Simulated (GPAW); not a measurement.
# The Y L₃ edge of YSn₃: what the core hole does

YSn₃ in the cubic space group Pm3̄m, a = 4.666 Å. The nearest neighbours of the Y atom in question are 12 Sn at 3.30 Å. GPAW gave the spectrum, with LDA and dipole transitions into the empty bands. The lines are broadened by a Gaussian of 1.5 eV full width that widens to 3.5 eV at 25 eV.

Both curves are for the same site and scaled to the same mean over the first 20 eV, so a change of the whole doesn't show. Each counts energy from its own Fermi level.

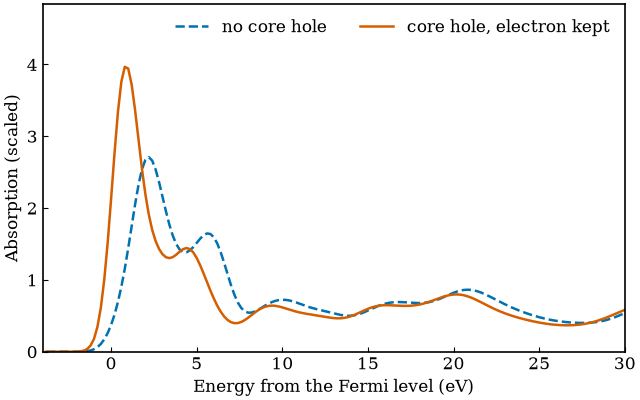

With the hole, the first 6 eV of the scaled curve hold 16 % more weight than without it. Point by point the curves differ by up to 72 % of the greatest height. A core hole attracts the excited electron and pulls the empty states of its atom down. A strong maximum moves from 2.2 to 0.9 eV and grows to 1.5 times its height. The L₂ edge, which follows at higher energy, isn't included. Only 6.6 Å part a hole from its images, so a larger cell could change the shape somewhat.

Values given without a source come from calculations.

Wall times of the underlying runs (GPAW, LDA, YSn3, cutoff 430 eV), all on 4 MPI ranks of Intel Xeon Platinum 8488C (Sapphire Rapids), shared host:

| run | atoms | k-mesh | spectrum's k-mesh | empty bands | core hole | wall time |
| --- | --- | --- | --- | --- | --- | --- |
| SCF | 4 | 5×5×5 | – | – | – | 8.6 s |
| core-level spectrum | 4 | 7×7×7 | 6×6×6 | 69 | – | 16 s |
| core-level spectrum | 8 | 5×5×5 | 6×6×6 | 134 | XCH | 54 s |
